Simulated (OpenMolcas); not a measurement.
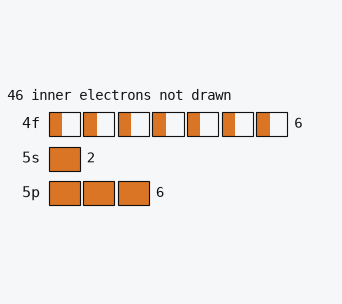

The outer shells of the leading configuration of the lowest level: a box for each of the 2l + 1 orbitals, shaded by the share of the shell that is filled, with the electron count at the right.

**Eu³⁺: multiconfigurational calculation (part 1 of 2)**

System: Eu³⁺, among 4 point charges of −1 e at 2.57 Å, tetrahedron (Td), whose field is part of the energies.
Method: state-averaged CASSCF, active space 6 electrons in the shell 4f, basis ANO-RCC-VDZP, DKH2 scalar Hamiltonian, spin-orbit coupling by RASSI with atomic mean-field integrals (OpenMolcas).

## The program's output (extracts)
```
--- SEWARD ---
Basis set label: EU.ANO-RCC...7S6P4D2F1G.

      Electronic valence basis set:
      ------------------
      Associated Effective Charge  63.000000 au
      Associated Actual Charge     63.000000 au
      Nuclear Model: Point charge

      Shell  nPrim  nBasis  Cartesian Spherical Contaminant
         s      25       7        X
         p      22       6        X
         d      15       4                 X
         f      11       2                 X
         g       4       1                 X
                  Relativistic Douglas-Kroll-Hess integrals:
                    - DKH order of Hamiltonian: 2
                    - DKH order of Properties : 0
                  Atomic mean-field integrals
--- RASSCF ---
Wave function specifications:
      -----------------------------

      Number of closed shell electrons          54
      Number of electrons in active shells       6
      Max number of holes in RAS1 space          0
      Max nr of electrons in RAS3 space          0
      Number of inactive orbitals               27
      Number of active orbitals                  7
      Number of secondary orbitals              34
      Spin quantum number                      3.0
      State symmetry                             1
Orbital specifications:
      -----------------------

      Symmetry species                           1
                                                 a
      Frozen orbitals                            0
      Inactive orbitals                         27
      Active orbitals                            7
      RAS1 orbitals                              0
      RAS2 orbitals                              7
      RAS3 orbitals                              0
      Secondary orbitals                        34
      Deleted orbitals                           0
      Number of basis functions                 68
      Number of CSFs                             7
      Number of root(s) required                 7
      Iter CI   SX   CI       RASSCF       Energy    max ROT     max BLB   max BLB  Level Ln srch  Step   QN
          iter iter root      energy       change     param      element    value   shift minimum  type update
 Nr of preliminary CI iterations:   1
      Total energies have been shifted. Add               -10000.00 au
        1   1    7    0  -835.83791909    0.00E+00   9.32E-02   27  42 1 -2.95E-01*  0.00   0.00    SX    NO
        2   1    8    0  -835.94600967   -1.08E-01* -6.79E-02   23  52 1 -1.48E-01*  0.37   0.00    SX    NO
        3   1    7    0  -835.98095545   -3.49E-02* -4.15E-02   16  40 1  9.58E-02*  0.12   0.00    SX    NO
        4   1    7    0  -835.98917476   -8.22E-03* -3.03E-02   25  40 1  6.04E-02*  0.28   0.00    SX    NO
        5   1    7    0  -835.99439325   -5.22E-03*  1.16E-02   18  42 1  4.34E-02*  0.17   0.60    QN   YES
        6   1    6    0  -835.99860137   -4.21E-03* -3.80E-04   16  40 1  2.39E-03*  0.21   1.04    QN   YES
        7   1    5    0  -835.99860741   -6.04E-06* -1.98E-04   27  43 1  1.76E-04*  0.21   1.03    QN   YES
        8   1    4    0  -835.99860747   -6.86E-08*  7.45E-05   25  44 1  6.86E-05   0.21   1.02    QN   YES
        9   1    4    0  -835.99860749   -1.45E-08*  4.66E-06   23  52 1 -1.94E-05   0.21   1.07    QN   YES
       10   1    3    0  -835.99860749   -4.37E-10  -2.47E-06   22  51 1 -1.62E-06   0.21   0.97    QN   YES
      Convergence after 10 iterations
       11   1    3    0  -835.99860749   -4.37E-11  -2.47E-06   18  42 1  5.52E-07   0.21   0.97    QN   YES
      Natural orbitals and occupation numbers for root  1
      sym 1:   1.000000   0.000000   1.000000   1.000000   1.000000   1.000000   1.000000
      Natural orbitals and occupation numbers for root  2
      sym 1:   1.000000   1.000000   1.000000   1.000000   1.000000  -0.000000   1.000000
      Natural orbitals and occupation numbers for root  3
      sym 1:   1.000000   0.000000   1.000000   1.000000   1.000000   1.000000   1.000000
::    RASSCF root number  1 Total energy: -10835.99904127
::    RASSCF root number  2 Total energy: -10835.99862028
::    RASSCF root number  3 Total energy: -10835.99862028
::    RASSCF root number  4 Total energy: -10835.99862028
::    RASSCF root number  5 Total energy: -10835.99845011
::    RASSCF root number  6 Total energy: -10835.99845011
::    RASSCF root number  7 Total energy: -10835.99845011
--- RASSCF ---
Wave function specifications:
      -----------------------------

      Number of closed shell electrons          54
      Number of electrons in active shells       6
      Max number of holes in RAS1 space          0
      Max nr of electrons in RAS3 space          0
      Number of inactive orbitals               27
      Number of active orbitals                  7
      Number of secondary orbitals              34
      Spin quantum number                      2.0
      State symmetry                             1
Orbital specifications:
      -----------------------

      Symmetry species                           1
                                                 a
      Frozen orbitals                            0
      Inactive orbitals                         27
      Active orbitals                            7
      RAS1 orbitals                              0
      RAS2 orbitals                              7
      RAS3 orbitals                              0
      Secondary orbitals                        34
      Deleted orbitals                           0
      Number of basis functions                 68
      Number of CSFs                           140
      Number of root(s) required               140
      Iter CI   SX   CI       RASSCF       Energy    max ROT     max BLB   max BLB  Level Ln srch  Step   QN
          iter iter root      energy       change     param      element    value   shift minimum  type update
 Nr of preliminary CI iterations:   1
        1   1    0    0-10835.77531294    0.00E+00   0.00E+00   31  56 1 -1.73E-02*  0.00   0.00    SX    NO
      Natural orbitals and occupation numbers for root  1
      sym 1:   0.927195   0.779344   0.780788   0.814364   0.898728   0.921280   0.878300
      Natural orbitals and occupation numbers for root  2
      sym 1:   0.827460   0.814364   0.950114   0.950330   0.813441   0.806136   0.838154
      Natural orbitals and occupation numbers for root  3
      sym 1:   0.929152   0.870107   0.781330   0.782042   0.819816   0.886231   0.931322
::    RASSCF root number  1 Total energy: -10835.88805275
::    RASSCF root number  2 Total energy: -10835.88805275
::    RASSCF root number  3 Total energy: -10835.88797935
::    RASSCF root number  4 Total energy: -10835.88797935
::    RASSCF root number  5 Total energy: -10835.88797935
::    RASSCF root number  6 Total energy: -10835.87234130
::    RASSCF root number  7 Total energy: -10835.87233584
::    RASSCF root number  8 Total energy: -10835.87233584
::    RASSCF root number  9 Total energy: -10835.87233584
::    RASSCF root number 10 Total energy: -10835.87233293
::    RASSCF root number 11 Total energy: -10835.87233293
::    RASSCF root number 12 Total energy: -10835.87203542
::    RASSCF root number 13 Total energy: -10835.87203542
::    RASSCF root number 14 Total energy: -10835.87203542
::    RASSCF root number 15 Total energy: -10835.87198500
::    RASSCF root number 16 Total energy: -10835.87198500
::    RASSCF root number 17 Total energy: -10835.87198500
::    RASSCF root number 18 Total energy: -10835.87189128
::    RASSCF root number 19 Total energy: -10835.87189128
::    RASSCF root number 20 Total energy: -10835.87187167
::    RASSCF root number 21 Total energy: -10835.87187167
::    RASSCF root number 22 Total energy: -10835.87187167
::    RASSCF root number 23 Total energy: -10835.86639933
::    RASSCF root number 24 Total energy: -10835.86639933
::    RASSCF root number 25 Total energy: -10835.86639933
::    RASSCF root number 26 Total energy: -10835.86628917
::    RASSCF root number 27 Total energy: -10835.86628917
::    RASSCF root number 28 Total energy: -10835.86622839
::    RASSCF root number 29 Total energy: -10835.86622839
::    RASSCF root number 30 Total energy: -10835.86622839
--- RASSCF ---
Wave function specifications:
      -----------------------------

      Number of closed shell electrons          54
      Number of electrons in active shells       6
      Max number of holes in RAS1 space          0
      Max nr of electrons in RAS3 space          0
      Number of inactive orbitals               27
      Number of active orbitals                  7
      Number of secondary orbitals              34
      Spin quantum number                      1.0
      State symmetry                             1
Orbital specifications:
      -----------------------

      Symmetry species                           1
                                                 a
      Frozen orbitals                            0
      Inactive orbitals                         27
      Active orbitals                            7
      RAS1 orbitals                              0
      RAS2 orbitals                              7
      RAS3 orbitals                              0
      Secondary orbitals                        34
      Deleted orbitals                           0
      Number of basis functions                 68
      Number of CSFs                           588
      Number of root(s) required               162
      Iter CI   SX   CI       RASSCF       Energy    max ROT     max BLB   max BLB  Level Ln srch  Step   QN
          iter iter root      energy       change     param      element    value   shift minimum  type update
 Nr of preliminary CI iterations:   1
        1   1    0    0-10835.76774438    0.00E+00   0.00E+00   31  56 1 -1.85E-02*  0.00   0.00    SX    NO
      Natural orbitals and occupation numbers for root  1
      sym 1:   0.852998   0.861939   0.857822   0.856164   0.845422   0.866291   0.859364
      Natural orbitals and occupation numbers for root  2
      sym 1:   0.859086   0.846019   0.865939   0.863339   0.852032   0.857891   0.855694
      Natural orbitals and occupation numbers for root  3
      sym 1:   0.862335   0.845438   0.856606   0.852892   0.858410   0.866269   0.858052
::    RASSCF root number  1 Total energy: -10835.79460151
::    RASSCF root number  2 Total energy: -10835.79460151
::    RASSCF root number  3 Total energy: -10835.79460151
::    RASSCF root number  4 Total energy: -10835.78919875
::    RASSCF root number  5 Total energy: -10835.78919875
::    RASSCF root number  6 Total energy: -10835.78919875
::    RASSCF root number  7 Total energy: -10835.78918592
::    RASSCF root number  8 Total energy: -10835.78918592
::    RASSCF root number  9 Total energy: -10835.78917750
::    RASSCF root number 10 Total energy: -10835.78917750
::    RASSCF root number 11 Total energy: -10835.78917750
::    RASSCF root number 12 Total energy: -10835.78916971
::    RASSCF root number 13 Total energy: -10835.78916730
::    RASSCF root number 14 Total energy: -10835.78916730
::    RASSCF root number 15 Total energy: -10835.78916730
::    RASSCF root number 16 Total energy: -10835.78911458
::    RASSCF root number 17 Total energy: -10835.78911458
::    RASSCF root number 18 Total energy: -10835.78911458
::    RASSCF root number 19 Total energy: -10835.78911219
::    RASSCF root number 20 Total energy: -10835.78911219
::    RASSCF root number 21 Total energy: -10835.78904858
::    RASSCF root number 22 Total energy: -10835.78904858
::    RASSCF root number 23 Total energy: -10835.78904858
::    RASSCF root number 24 Total energy: -10835.78904761
::    RASSCF root number 25 Total energy: -10835.78904761
::    RASSCF root number 26 Total energy: -10835.78904761
::    RASSCF root number 27 Total energy: -10835.78489461
::    RASSCF root number 28 Total energy: -10835.78489461
::    RASSCF root number 29 Total energy: -10835.78489461
::    RASSCF root number 30 Total energy: -10835.78487946
```

(Continued in part 2.) Outcome of the run: converged.

The OpenMolcas run behind this needed 65 s (wall time) on one thread of Arm Neoverse V1. Launch command: `OMP_NUM_THREADS=1 MOLCAS_MEM=2252 MOLCAS_PROJECT=a pymolcas a.inp > a.log`. The host was shared with other jobs, which can slow a run.
